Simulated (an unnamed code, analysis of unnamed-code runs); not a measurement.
# BiBr3 (C2/m): a line between two Br sites for an added hole, part 2 of 3

Aim: the energy barrier that a trapped hole meets when it moves from one Br atom to another one nearby in BiBr3 (C2/m). The model is a cell of 64 host atoms.

unnamed code; plane-wave PAW DFT, PBEsol+U; relaxation of all atoms of a supercell at fixed charge in a uniform background; PAW set soft_1.

So far. Step 2 (The cell without the carrier): The largest displacement from an ideal site is 0.079 Å.

## Step 3: The hole on the first site

The nearest neighbour or neighbours of the site start displaced and the site's starting moment is changed by the carrier's spin, since a carrier doesn't trap itself in the undistorted lattice.

The input, A.relax/input.yaml:

```yaml
crystal:
  lattice:
    - [7.22556468, -12.49088468, 0.07154981]
    - [7.22556468, 12.49088468, 0.07154981]
    - [-4.75998536, 0.0, 13.25448105]
  atoms:
    - { symbol: Bi, position: [0.416652, 0.083475, -0.000171] }
    - { symbol: Bi, position: [0.083834, 0.417206, 0.00013] }
    - { symbol: Br, position: [0.210779, 0.03709, 0.378475] }
    - { symbol: Br, position: [0.463449, 0.289466, 0.120386] }
    - { symbol: Br, position: [0.036877, 0.211155, 0.378951] }
    - { symbol: Br, position: [0.289598, 0.463365, 0.120603] }
    - { symbol: Br, position: [0.386777, 0.386302, 0.377733], spin: 1.0 }
    - { symbol: Br, position: [0.112849, 0.11335, 0.121322] }
    - { symbol: Bi, position: [0.416203, 0.083043, 0.49915] }
    - { symbol: Bi, position: [0.083284, 0.416894, 0.499613] }
    - { symbol: Br, position: [0.211242, 0.037379, 0.878938] }
    - { symbol: Br, position: [0.462857, 0.288761, 0.620184] }
    - { symbol: Br, position: [0.036853, 0.211469, 0.879118] }
    - { symbol: Br, position: [0.288902, 0.463017, 0.620098] }
    - { symbol: Br, position: [0.386889, 0.386723, 0.877398] }
    - { symbol: Br, position: [0.11264, 0.113205, 0.621042] }
    - { symbol: Bi, position: [0.417162, 0.583124, -0.000467] }
    - { symbol: Bi, position: [0.082932, 0.917071, -0.000594] }
    - { symbol: Br, position: [0.211084, 0.537226, 0.379074] }
    - { symbol: Br, position: [0.462961, 0.788669, 0.120212] }
    - { symbol: Br, position: [0.036391, 0.711064, 0.378577] }
    - { symbol: Br, position: [0.288625, 0.963422, 0.120308] }
    - { symbol: Br, position: [0.385695, 0.886077, 0.377853] }
    - { symbol: Br, position: [0.113754, 0.614034, 0.121327] }
    - { symbol: Bi, position: [0.418497, 0.593473, 0.505797] }
    - { symbol: Bi, position: [0.082509, 0.916736, 0.498881] }
    - { symbol: Br, position: [0.211417, 0.537037, 0.879203] }
    - { symbol: Br, position: [0.462761, 0.788433, 0.620067] }
    - { symbol: Br, position: [0.037234, 0.711479, 0.87885] }
    - { symbol: Br, position: [0.288111, 0.962819, 0.619544] }
    - { symbol: Br, position: [0.385913, 0.886606, 0.87809] }
    - { symbol: Br, position: [0.113587, 0.613557, 0.621376] }
    - { symbol: Bi, position: [0.916217, 0.083388, -0.000443] }
    - { symbol: Bi, position: [0.583561, 0.416769, -0.000665] }
    - { symbol: Br, position: [0.710386, 0.036886, 0.378705] }
    - { symbol: Br, position: [0.962871, 0.289089, 0.120409] }
    - { symbol: Br, position: [0.537042, 0.211133, 0.378746] }
    - { symbol: Br, position: [0.788974, 0.463101, 0.119998] }
    - { symbol: Br, position: [0.88681, 0.386978, 0.377688] }
    - { symbol: Br, position: [0.612932, 0.113224, 0.121792] }
    - { symbol: Bi, position: [0.916159, 0.083231, 0.499338] }
    - { symbol: Bi, position: [0.593746, 0.418316, 0.506024] }
    - { symbol: Br, position: [0.710776, 0.037362, 0.879064] }
    - { symbol: Br, position: [0.962954, 0.288911, 0.620284] }
    - { symbol: Br, position: [0.537019, 0.211033, 0.87888] }
    - { symbol: Br, position: [0.789109, 0.463294, 0.620515] }
    - { symbol: Br, position: [0.887485, 0.386961, 0.877865] }
    - { symbol: Br, position: [0.61239, 0.112876, 0.621464] }
    - { symbol: Bi, position: [0.917091, 0.58346, -0.000665] }
    - { symbol: Bi, position: [0.582675, 0.916692, -0.000418] }
    - { symbol: Br, position: [0.711206, 0.536979, 0.379037] }
    - { symbol: Br, position: [0.962796, 0.788861, 0.119822] }
    - { symbol: Br, position: [0.537102, 0.711303, 0.378905] }
    - { symbol: Br, position: [0.788393, 0.962954, 0.120094] }
    - { symbol: Br, position: [0.885953, 0.886745, 0.377197] }
    - { symbol: Br, position: [0.613982, 0.613597, 0.121097] }
    - { symbol: Bi, position: [0.916894, 0.583423, 0.499695] }
    - { symbol: Bi, position: [0.582664, 0.916604, 0.499397] }
    - { symbol: Br, position: [0.711242, 0.536882, 0.878542] }
    - { symbol: Br, position: [0.962689, 0.789125, 0.619848] }
    - { symbol: Br, position: [0.536981, 0.711378, 0.878895] }
    - { symbol: Br, position: [0.788422, 0.963337, 0.62026] }
    - { symbol: Br, position: [0.886196, 0.886743, 0.8778] }
    - { symbol: Br, position: [0.613469, 0.613446, 0.621088] }
total_charge: 1
basis:
  ecutwfc: 420
  xc_grid: 2
hamiltonian:
  xc: pbesol
  hubbard:
    sites: [{ species: Br, l: p, u_eff: 8.0 }]
    projectors: ortho-atomic
  pseudopotentials: { kind: paw, paw: { folder: soft_1 }, xc_functional: pbe }
kpoints:
  mp_grid: { grid: [1, 1, 1] }
magnetization:
  spin_polarized: true
  initial_magnetization: 1
  spin_locking: { lock_magnetization: hard }
scf:
  occupations: { method: fermi_dirac, width: 0.01 }
  max_iter: 120
  lower_state_search: "off"
output:
  forces: true
relax:
  f_tol: 0.015
  max_steps: 70
  escape_saddle: false
checkpoint:
  write: "../A.relax.run"
  compress: false
  write_wavefunctions: true
  write_every: 100000
```

The run is started by

```console
$ dft run input.yaml --threads 8 --pin off --max-ram 17899MiB --backend cpu --events-out ev --progress --plain --runs-dir out
```

Numbers of over 12 decimals in the logs are rounded to 6 here.

The program printed:

```text
[...]
Crystal: 64 atoms, lattice volume = 2401.040 Å³
Basis set: ecut = 420 eV, 46943 PW (Γ), exchange–correlation on 200×200×192 points (8 copies of the dense FFT grid, shifted against one another)
Bands: 352, of which v1, the nominal top of the filled ones, is band 288 counted from 1 (287 counted from 0)
Symmetry: 1 space group operations
[...]
k-points: 1
[...]
Starting moments: Σ|m| = 1 μB on 1 of 64 sites
[...]
SCF iter   1: F=—  HF=-327207.785192 eV  |F-HF|=—  |Δ(HF+E_count)|=         —  Δρ=1.29e-2 (↑1.23e-2 ↓1.29e-2)  dr2=2.73e1  dr2_m=1.04e-1  M=1.000 μB ∫|m|=1.255 μB  β_m=0.30  ethr=3.10e-3  ⟨swp⟩=6.0  Hψ=2820  notcnv=0  defer=30
[...]
spin=Collinear: Resta preconditioning applied to the charge; magnetization (m = ρ↑ − ρ↓) channel mixes plain (no charge-response kernel on spin).
SCF iter   2: F=—  HF=-327209.645783 eV  |F-HF|=—  |Δ(HF+E_count)|=    1.86e0  Δρ=9.29e-3 (↑8.67e-3 ↓9.29e-3)  dr2=1.35e1  dr2_m=6.68e-2  M=1.000 μB ∫|m|=1.182 μB  β_m=0.64  ethr=3.10e-3  ⟨swp⟩=2.0  Hψ=815  notcnv=0  defer=86
[...]
SCF iter  12: F=-327212.099708 eV  HF=-327212.099707 eV  |F-HF|=5.90e-7  |Δ(HF+E_count)|=   1.08e-5  Δρ=2.51e-6 (↑5.40e-7 ↓2.51e-6)  dr2=1.60e-7  dr2_m=3.90e-8  M=1.000 μB ∫|m|=1.083 μB  ethr=3.82e-11  ⟨swp⟩=1.0  Hψ=2342  notcnv=0
SCF 1 converged in 12 iterations: F = -327212.099708 eV  dr2 = 1.60e-7
[...]
relax step   1: F+E_penalty+E_count = -327212.09970752 eV  Δ(F+E_penalty+E_count) = +0.000e0 eV  max|allowed force component| = 1.267e0 eV/Å  Δτ_max = 0.0000 Å  (12 SCF iters, dr2 threshold 5.63e-6 eV, accepted)
[...]
relax step   2: F+E_penalty+E_count = -327212.50463404 eV  Δ(F+E_penalty+E_count) = -4.049e-1 eV  max|allowed force component| = 5.684e-1 eV/Å  Δτ_max = 0.1923 Å  (5 SCF iters, dr2 threshold 1.00e-4 eV, accepted)
relax step   3: F+E_penalty+E_count = -327212.62878279 eV  Δ(F+E_penalty+E_count) = -1.241e-1 eV  max|allowed force component| = 2.332e-1 eV/Å  Δτ_max = 0.1936 Å  (7 SCF iters, dr2 threshold 2.02e-5 eV, accepted)
relax step   4: F+E_penalty+E_count = -327212.66554050 eV  Δ(F+E_penalty+E_count) = -3.676e-2 eV  max|allowed force component| = 8.097e-2 eV/Å  Δτ_max = 0.1694 Å  (6 SCF iters, dr2 threshold 9.15e-6 eV, accepted)
relax step   5: F+E_penalty+E_count = -327212.67107394 eV  Δ(F+E_penalty+E_count) = -5.533e-3 eV  max|allowed force component| = 2.713e-2 eV/Å  Δτ_max = 0.0635 Å  (10 SCF iters, dr2 threshold 7.91e-7 eV, accepted)
relax step   6: F+E_penalty+E_count = -327212.67245789 eV  Δ(F+E_penalty+E_count) = -1.384e-3 eV  max|allowed force component| = 1.258e-2 eV/Å  Δτ_max = 0.0130 Å  (10 SCF iters, accepted)
SCF iter   1: F=—  HF=-327212.672360 eV  |F-HF|=—  |Δ(HF+E_count)|=         —  Δρ=3.50e-4 (↑2.51e-4 ↓3.50e-4)  dr2=4.80e-3  dr2_m=3.56e-4  M=1.000 μB ∫|m|=1.069 μB  β_m=0.30  ethr=8.56e-6  ⟨swp⟩=6.0  Hψ=1807  notcnv=0  defer=117
[...]
SCF iter  10: F=-327212.673517 eV  HF=-327212.673517 eV  |F-HF|=8.79e-9  |Δ(HF+E_count)|=   2.38e-6  Δρ=3.67e-7 (↑3.42e-7 ↓3.67e-7)  dr2=2.38e-8  dr2_m=1.48e-10  M=1.000 μB ∫|m|=1.069 μB  ethr=1.31e-11  ⟨swp⟩=2.0  Hψ=2893  notcnv=0
SCF 7 converged in 10 iterations: F = -327212.673517 eV  dr2 = 2.38e-8
relax step   7: F+E_penalty+E_count = -327212.67351722 eV  Δ(F+E_penalty+E_count) = -1.059e-3 eV  max|allowed force component| = 1.365e-2 eV/Å  Δτ_max = 0.0179 Å  (10 SCF iters, accepted)
NSCF: frozen V_eff on 1 k-points
[...]
SCF converged after 10 iterations
Stability checked in part: among states of this total moment the steps that led to this state did not find it unstable. No probe was made; neither looks for a lower state of another moment (fixed_total_moment; see scf.lower_state_search)
Magnetization: 1.0000 μB (288.0000 up, 287.0000 down)
Absolute magnetization: 1.0555 μB (∫|ρ↑−ρ↓|, with the PAW one-centre terms)
[...]
Per-site moments (μB) at R_I (Å): [(4.8332984509679724e-5, 1.169652), (4.811902049717887e-5, 1.169529), (0.000968671, 1.174799), [... 61 left out ...]
Free energy (F): -327212.673517 eV
[...]
Internal energy: -327212.673517 eV  (E = F + TS)
E sigma→0 (E₀):  -327212.673517 eV
Fermi energy:    1.532065 (↑ 1.530288, ↓ 1.534825) eV
[...]
--- Forces (eV/Å), atoms counted from 1 ---
  atom   1  Bi    -0.00013132    -0.00141538    -0.00064810
  atom   2  Bi    -0.00049360     0.00149567    -0.00053183
  [... 1 atom left out ...]
  atom   4  Br    -0.00162774     0.00280582     0.00186396
  [... 1 atom left out ...]
  atom   6  Br    -0.00147259    -0.00260102     0.00184924
  atom   7  Br    -0.00147694    -0.00007316     0.00070762
  atom   8  Br     0.00150885     0.00017839     0.00193562
  [... 8 atoms left out ...]
  atom  17  Bi     0.00157975    -0.00061011    -0.00215379
  [... 1 atom left out ...]
  atom  19  Br     0.00423898    -0.00056379     0.00090559
  [... 5 atoms left out ...]
  atom  25  Bi    -0.01358010    -0.00153026    -0.01143073
  [... 27 atoms left out ...]
  atom  53  Br     0.00077733    -0.00248297    -0.00185968
  [... 2 atoms left out ...]
  atom  56  Br    -0.00020359    -0.00010104     0.00006189
  [... 8 atoms left out ...]
  max |Σ_I F_I| component: 2.98e-5 eV/Å
--- Band table (eV) ---
[...]
Occupation matrices written to <dir>
--- Relaxed structure (7 steps of the walk, 7 accepted, 0 SCFs on fresh bases) ---
  F+E_penalty+E_count = -327212.67351722 eV   max|allowed force component| = 1.365e-2 eV/Å
  atoms:
    - { symbol: Bi, position: [0.414699, 0.082333, -0.000686] }
    - { symbol: Bi, position: [0.082475, 0.415222, -0.000615] }
    [... 1 atom left out ...]
    - { symbol: Br, position: [0.462380, 0.289472, 0.121476] }
    [... 1 atom left out ...]
    - { symbol: Br, position: [0.289413, 0.462311, 0.121458] }
    - { symbol: Br, position: [0.346458, 0.346324, 0.342397] }
    - { symbol: Br, position: [0.109459, 0.109950, 0.118350] }
    [... 8 atoms left out ...]
    - { symbol: Bi, position: [0.416770, 0.583015, -0.000177] }
    [... 1 atom left out ...]
    - { symbol: Br, position: [0.217478, 0.546461, 0.385899] }
    [... 5 atoms left out ...]
    - { symbol: Bi, position: [0.421492, 0.599413, 0.513123] }
    [... 27 atoms left out ...]
    - { symbol: Br, position: [0.536969, 0.709937, 0.382304] }
    [... 2 atoms left out ...]
    - { symbol: Br, position: [0.613127, 0.613004, 0.122228] }
    [... 8 atoms left out ...]
```

The job ended after 3.1 min (8 threads of Arm Neoverse V2, shared host; peak memory 4.7 GiB; 24 min of CPU time).

The steps of the relaxation:

```csv
step,energy less that of the first step (eV),largest force component (eV/Å)
1,0.0000,1.2669
2,-0.4049,0.5684
3,-0.5291,0.2332
4,-0.5658,0.0810
5,-0.5714,0.0271
6,-0.5727,0.0126
7,-0.5738,0.0137
```

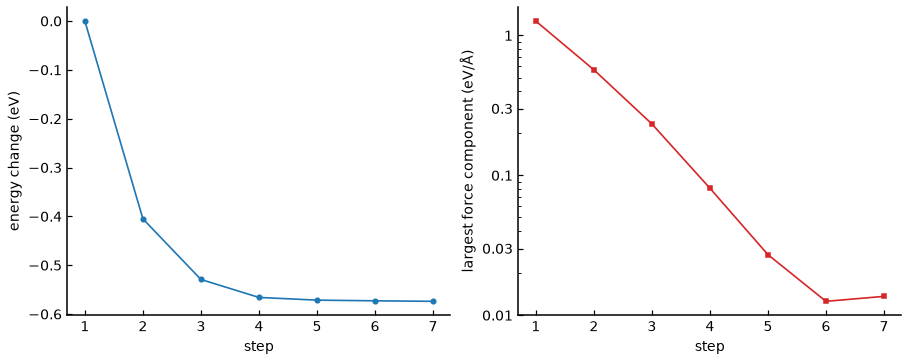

Energy and largest force along the relaxation.

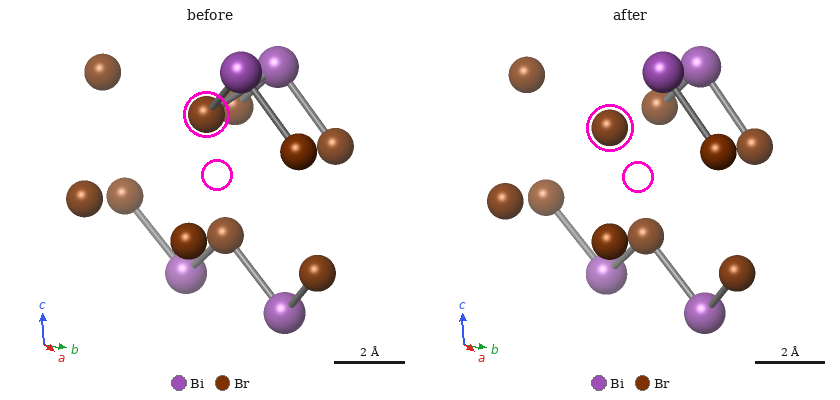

Before and after: the atoms that start within 5 Å of the centre. Br7, which moves most, is ringed if it is among them. A ring with no atom in it marks the empty centre. Bonds to atoms that aren't drawn are left out.

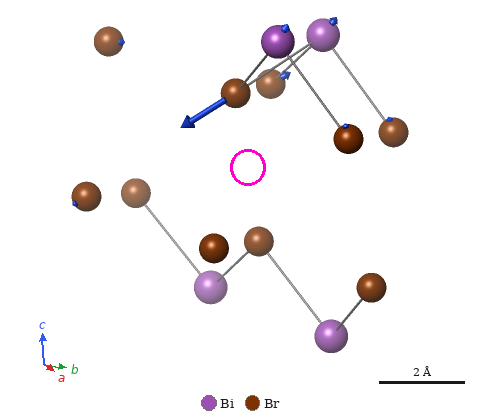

Displacements in the relaxation near the centre, exaggerated; the longest in the cell stands for 0.63 Å. A ring marks the centre wherever it is empty. Bonds to atoms that aren't drawn are left out.

The atoms that moved most (Å):

```csv
atom,dx,dy,dz,length
Br7,-0.412,0.004,-0.474,0.628
Bi58,0.112,0.011,-0.067,0.131
Br37,0.077,-0.039,0.098,0.131
Bi57,0.109,-0.011,-0.071,0.130
Br19,0.080,0.035,0.092,0.127
Bi25,0.030,0.037,0.098,0.109
Bi42,0.028,-0.035,0.098,0.108
Br28,-0.011,0.022,0.075,0.079
```

The moves above count from the input, in which the site's nearest neighbours were already displaced; the distances below compare with the cell without the carrier.

Distances from Br7 without and with the hole:

```csv
atom,without (Å),with (Å)
Bi42,2.85,3.55
Bi25,2.85,3.55
Br8,4.39,3.82
Br64,3.89,4.55
```

The largest changes of the moments are 0.89 μB on Br7, 0.00 μB on Br4 and 0.00 μB on Br6. The largest part sits on the chosen site.

## Step 4: The hole on the second site

The same start is made on the second site, to get the end of the hop.

The input, B.relax/input.yaml:

```yaml
crystal:
  lattice:
    - [7.22556468, -12.49088468, 0.07154981]
    - [7.22556468, 12.49088468, 0.07154981]
    - [-4.75998536, 0.0, 13.25448105]
  atoms:
    - { symbol: Bi, position: [0.416652, 0.083475, -0.000171] }
    - { symbol: Bi, position: [0.07299, 0.414689, -0.006286] }
[... 1 atom line left out ...]
    - { symbol: Br, position: [0.463449, 0.289466, 0.120386] }
[... 1 atom line left out ...]
    - { symbol: Br, position: [0.289598, 0.463365, 0.120603], spin: 1.0 }
    - { symbol: Br, position: [0.386777, 0.386302, 0.377733] }
[... 11 atom lines left out ...]
    - { symbol: Br, position: [0.211084, 0.537226, 0.379074] }
[... 5 atom lines left out ...]
    - { symbol: Bi, position: [0.4168, 0.58305, 0.499374] }
[... 27 atom lines left out ...]
    - { symbol: Br, position: [0.537102, 0.711303, 0.378905] }
[... 10 atom lines left out ...]
    - { symbol: Br, position: [0.613469, 0.613446, 0.621088] }
total_charge: 1
basis:
  ecutwfc: 420
  xc_grid: 2
hamiltonian:
  xc: pbesol
  hubbard:
    sites: [{ species: Br, l: p, u_eff: 8.0 }]
    projectors: ortho-atomic
  pseudopotentials: { kind: paw, paw: { folder: soft_1 }, xc_functional: pbe }
kpoints:
  mp_grid: { grid: [1, 1, 1] }
magnetization:
  spin_polarized: true
  initial_magnetization: 1
  spin_locking: { lock_magnetization: hard }
scf:
  occupations: { method: fermi_dirac, width: 0.01 }
  max_iter: 120
  lower_state_search: "off"
output:
  forces: true
relax:
  f_tol: 0.015
  max_steps: 70
  escape_saddle: false
checkpoint:
  write: "../B.relax.run"
  compress: false
  write_wavefunctions: true
  write_every: 100000
```

The program printed:

```text
[...]
Crystal: 64 atoms, lattice volume = 2401.040 Å³
Basis set: ecut = 420 eV, 46943 PW (Γ), exchange–correlation on 200×200×192 points (8 copies of the dense FFT grid, shifted against one another)
Bands: 352, of which v1, the nominal top of the filled ones, is band 288 counted from 1 (287 counted from 0)
Symmetry: 1 space group operations
[...]
k-points: 1
[...]
Starting moments: Σ|m| = 1 μB on 1 of 64 sites
[...]
SCF iter   1: F=—  HF=-327207.759438 eV  |F-HF|=—  |Δ(HF+E_count)|=         —  Δρ=1.29e-2 (↑1.23e-2 ↓1.29e-2)  dr2=2.73e1  dr2_m=1.03e-1  M=1.000 μB ∫|m|=1.251 μB  β_m=0.30  ethr=3.10e-3  ⟨swp⟩=6.0  Hψ=2819  notcnv=0  defer=30
[...]
F+E_penalty+E_count = -327212.63875530 eV   max|allowed force component| = 8.333e-3 eV/Å
  atoms:
    - { symbol: Bi, position: [0.415035, 0.086676, 0.000134] }
    - { symbol: Bi, position: [0.064496, 0.411420, -0.017147] }
    [... 1 atom left out ...]
    - { symbol: Br, position: [0.461612, 0.294288, 0.119729] }
    [... 1 atom left out ...]
    - { symbol: Br, position: [0.295183, 0.440190, 0.146595] }
    - { symbol: Br, position: [0.387310, 0.383348, 0.388371] }
    - { symbol: Br, position: [0.113192, 0.118932, 0.119225] }
    [... 8 atoms left out ...]
    - { symbol: Bi, position: [0.423027, 0.590334, -0.015472] }
    [... 1 atom left out ...]
    - { symbol: Br, position: [0.216901, 0.534108, 0.379659] }
    [... 5 atoms left out ...]
    - { symbol: Bi, position: [0.420017, 0.582147, 0.509298] }
    [... 10 atoms left out ...]
    - { symbol: Br, position: [0.955331, 0.290237, 0.111019] }
    [... 16 atoms left out ...]
    - { symbol: Br, position: [0.530748, 0.701437, 0.378523] }
    [... 2 atoms left out ...]
    - { symbol: Br, position: [0.613665, 0.619315, 0.113320] }
    [... 8 atoms left out ...]
[key lines of the parts left out:]
SCF converged after 10 iterations
Magnetization: 1.0000 μB (288.0000 up, 287.0000 down)
Free energy (F): -327212.638755 eV
Fermi energy:    1.541472 (↑ 1.540619, ↓ 1.542554) eV
```

Wall time 3.9 min (8 threads); peak memory 4.7 GiB; 30 min of CPU time.

Distances from Br6 without and with the hole:

```csv
atom,without (Å),with (Å)
Bi17,2.85,3.51
Bi2,2.85,3.51
Br7,4.19,3.81
Br27,3.88,4.47
```

The largest changes of the moments are 0.89 μB on Br6, 0.00 μB on Br19 and 0.00 μB on Br4. The largest part sits on the chosen site.

(Continued in part 3 of 3.)

[Logs are printed without paths, hosts, clocks, repeated set-up lines and the standing remarks that a program may print on its own settings, such as how far it seeks lower states.]

[Hosts, paths, dates, database ids (printed as entryN), source tags and the programs' standing remarks are cut or masked in the printed files.]
